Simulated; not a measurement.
# How BP refracts light

BP (space group F4̄3m, No. 216); a = 4.538 Å. The program computed the response with PBEsol, for independent particles, on a mesh of 12 × 12 × 12 k-points with the bands interpolated in between, with Gaussian lines of 0.17 eV full width. The curves follow from the dielectric function.

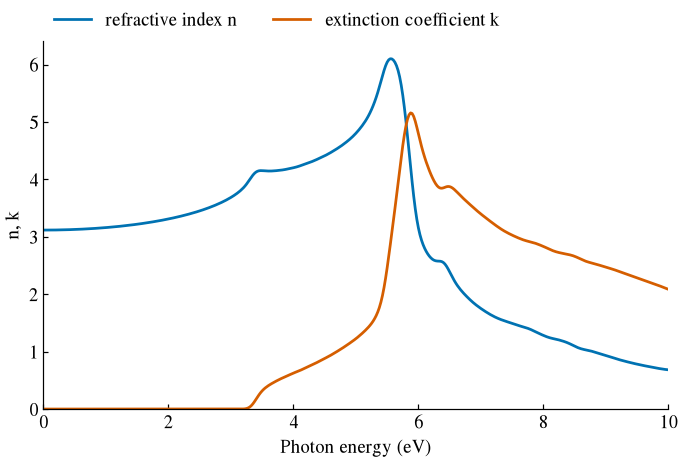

Far below the gap n is 3.12, and at 2 eV it has grown to 3.31. The smallest vertical gap is 3.36 eV. n is largest at 5.5 eV, with 6.10. k, which sets how fast the wave dies away, is largest at 5.9 eV (5.16). Past its maximum n falls steeply while k is large: the anomalous dispersion of a strong absorption band.

Excitons, which would raise the index near the gap, are left out. Local fields are left out too. The smallest gap of all, 1.13 eV, is indirect; the weak absorption that sets in there needs phonons and is missing here. Since PBEsol tends to underestimate gaps, a measured index is probably lower.

Cost of the run (SCF, optical response and bands, PBEsol, BP, 2 atoms, k-mesh 8×8×8, cutoff 420 eV, dense mesh 12×12×12): 2.9 s of wall time on 4 threads of Intel Xeon Platinum 8375C at 2.90GHz (Ice Lake), shared host.
